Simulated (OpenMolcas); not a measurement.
Pb³⁺: multiconfigurational calculation

- system: Pb³⁺.
- method: state-averaged SS-CASPT2, IPEA shift 0.75, closed shells 5d correlated, active space 1 electron in the shells 6s 6p, basis ANO-RCC-VTZP, X2C scalar Hamiltonian, spin-orbit coupling by RASSI with atomic mean-field integrals (OpenMolcas)

### The input
```
&GATEWAY
Coord
1

Pb 0.0 0.0 0.0
Basis=ANO-RCC-VTZP
Group=XYZ
NoMove
AngMom=0.0 0.0 0.0
AMFI
RX2C
&SEWARD
&RASSCF
FileOrb=start.orb
Symmetry=1
Spin=2
nActEl=1 0 0
Inactive=20 19
Ras2=1 3
CIRoot=1 1 1
SDav=1
CIMx=300
Iter=120 100
PrWF=0.3
OrbListing=Nothing
MaxOrb=0
Atom
>>> COPY $Project.JobIph JOB001
&RASSCF
FileOrb=start.orb
Symmetry=2
Spin=2
nActEl=1 0 0
Inactive=20 19
Ras2=1 3
CIRoot=3 3 1
SDav=3
CIMx=300
Iter=120 100
PrWF=0.3
OrbListing=Nothing
MaxOrb=0
Atom
>>> COPY $Project.JobIph JOB002
&RASSI
NrOfJobIphs=2 1 3
1
1 2 3
IphNames
JOB001
JOB002
EJob
SpinOrbit
DIPRint=1.0
SOCoupling=1000.0
Subsets=2
MEES
Property=10
'ANGMOM' 1 'ANGMOM' 2 'ANGMOM' 3 'MLTPL  1' 1 'MLTPL  1' 2 'MLTPL  1' 3
'AMFI' 1 'AMFI' 2 'AMFI' 3 'MLTPL  2' 6
SOProperty=3
'ANGMOM' 1 'ANGMOM' 2 'ANGMOM' 3
>>> COPY JOB001 $Project.JobIph
&CASPT2
Multistate=1 1
Frozen=15 19
IPEA=0.75
MaxIter=60
WThr=0.0 0.3 0.05
PrWF=0.5
NoMix
>>> COPY JOB002 $Project.JobIph
&CASPT2
Multistate=3 1 2 3
NoMult
Frozen=15 19
IPEA=0.75
MaxIter=60
WThr=0.0 0.3 0.05
PrWF=0.5
NoMix
```

The file start.orb holds starting orbitals from an earlier step. A driver script formed the levels outside the program, from RASSI's spin-orbit matrix and the CASPT2 energies (for multi-state variants, the effective Hamiltonian), averaged over the components of each term or state. The log and the time are those of the CASPT2 step.

Hardware: 1 thread of Intel Xeon (Emerald Rapids), 360 GiB of memory available, shared host.

Run as:
```bash
OMP_NUM_THREADS=1 MOLCAS_MEM=2252 MOLCAS_PROJECT=a pymolcas a.inp > a.log  # once for each step of the input, in one work folder
```

### The program's output (extracts)
```
--- CASPT2 ---
Orbital specifications:
      -----------------------

      Symmetry species                           1   2
                                                ag  au
      Frozen orbitals                           15  19
      Inactive orbitals                          5   0
      Active orbitals                            1   3
      Secondary orbitals                        30  20
      Deleted orbitals                           0   0
      Number of basis functions                 51  42
Type of calculation                        SS-CASPT2
      Fock operator                              state-specific
      IPEA shift                                 0.75
      Real shift                                 0.00
      Imaginary shift                            0.00
      The input orbitals will be transformed to quasi-canonical
Reference energy:      -20882.4185962296
      E2 (Non-variational):      -0.3456952709
      E2 (Variational):          -0.3456952685
      Total energy:          -20882.7642914981
      Residual norm:              0.0000001963
      Reference weight:           0.94376
      Contributions to the CASPT2 correlation energy
      Active & Virtual Only:         -0.0000000000
      One Inactive Excited:          -0.0550467396
      Two Inactive Excited:          -0.2906485314
::    CASPT2 Root  1     Total energy: -20882.76429150
--- CASPT2 ---
Orbital specifications:
      -----------------------

      Symmetry species                           1   2
                                                ag  au
      Frozen orbitals                           15  19
      Inactive orbitals                          5   0
      Active orbitals                            1   3
      Secondary orbitals                        30  20
      Deleted orbitals                           0   0
      Number of basis functions                 51  42
Type of calculation                        SS-CASPT2
      Fock operator                              state-specific
      IPEA shift                                 0.75
      Real shift                                 0.00
      Imaginary shift                            0.00
      The input orbitals will be transformed to quasi-canonical
Reference energy:      -20882.0143813638
      E2 (Non-variational):      -0.3288208438
      E2 (Variational):          -0.3288208428
      Total energy:          -20882.3432022065
      Residual norm:              0.0000000622
      Reference weight:           0.94632
      Contributions to the CASPT2 correlation energy
      Active & Virtual Only:         -0.0000000000
      One Inactive Excited:          -0.0380668923
      Two Inactive Excited:          -0.2907539515
Reference energy:      -20882.0143813638
      E2 (Non-variational):      -0.3288208438
      E2 (Variational):          -0.3288208428
      Total energy:          -20882.3432022065
      Residual norm:              0.0000000622
      Reference weight:           0.94632
      Contributions to the CASPT2 correlation energy
      Active & Virtual Only:         -0.0000000000
      One Inactive Excited:          -0.0380668923
      Two Inactive Excited:          -0.2907539515
::    CASPT2 Root  1     Total energy: -20882.34320221
::    CASPT2 Root  2     Total energy: -20882.34320221
::    CASPT2 Root  3     Total energy: -20882.34320221
```

### Spin-orbit levels, grouped by J and assigned

```
Configuration   Level  E (cm⁻¹)  LS purity (%)  Landé g
           6s   ²S₁/₂         0            100    2.002
           6p  ²P°₁/₂    81,210            100    0.666
           6p  ²P°₃/₂    98,020            100    1.334
```

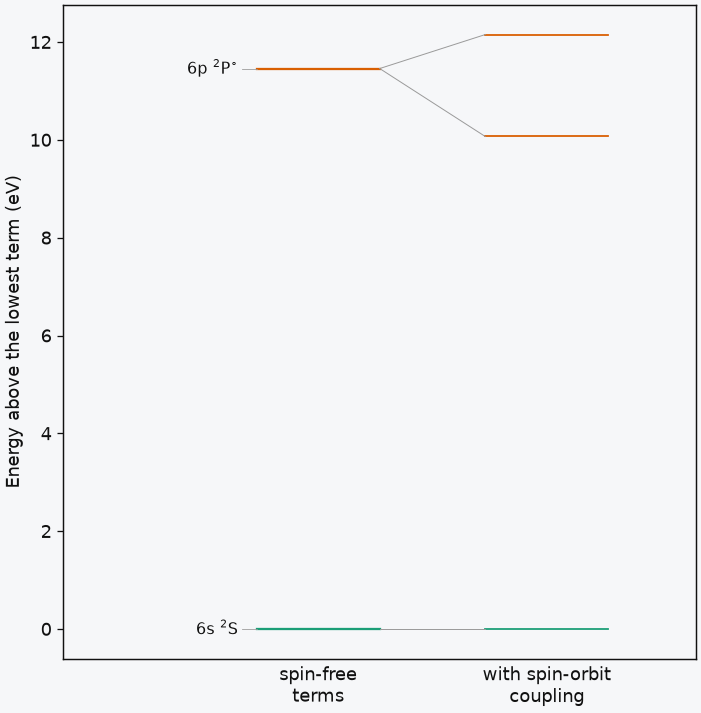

**Figure 1.** Terms of Pb³⁺ without and with spin-orbit coupling; the J values are left off. 6s ²S (at 0) gives the one level J = 1/2; 6p ²P° (at 11.5 eV) splits over 2.08 eV into J = 1/2, 3/2 from the bottom up (normal). The ground level lies 0 below the lowest term.

### Key numbers

| quantity | value |
| --- | --- |
| outcome | converged |
| lowest level | 6s ²S₁/₂ |
| first excited level | 6p ²P°₁/₂, 81,213 cm⁻¹ |
| energy of the lowest spin-free term | −20882.76429 hartree |
| energy of the lowest spin-orbit level | −20882.76429 hartree |
| CASPT2 correlation energy | −0.3457 hartree |
| largest spread among components of a term | 0.0 cm⁻¹ |
| lowest reference weight | 0.944 |
| wall time | 1.6 s |

### Notes

To bear in mind: spin-orbit splittings of 6p ions too small.
